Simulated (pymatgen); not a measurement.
# Two forms of Na₃Cu₂O₄ told apart by their powder lines

Na₃Cu₂O₄ is shown here in two structures: monoclinic P2₁/c with a = 5.651 Å, b = 11.019 Å, c = 8.146 Å and β = 112.2°, and monoclinic C2/m with a = 10.871 Å, b = 2.890 Å, c = 8.167 Å and β = 114.2°; both cells were computed by DFT. Both patterns are computed, not measured: kinematic X-ray intensities for Cr Kα radiation (2.2910 Å) from 0° to 50°, with the atoms at rest and neutral spherical atoms. Lines under 1 % of the strongest are left out.

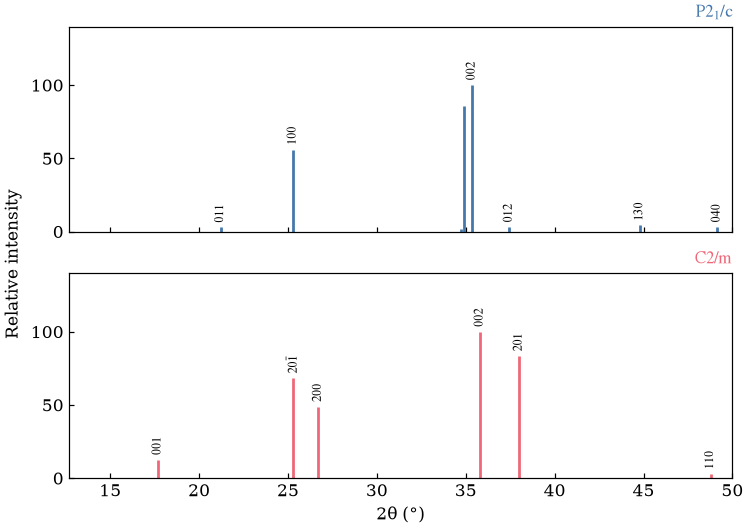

A line at 34.91° (86 %) points to P2₁/c: C2/m has none within 0.6° of it. A line at 26.71° (49 %) points to C2/m: P2₁/c has none within 0.6° of it. Both take about 13.0 Å³ an atom, so the density would hardly tell them apart. The simulation doesn't tell which of the two is stable.

Run times and hardware (pymatgen, X-ray powder pattern, Na3Cu2O4): 2 runs, 1.2 s each, on 1 thread of Arm Neoverse V2, shared host.
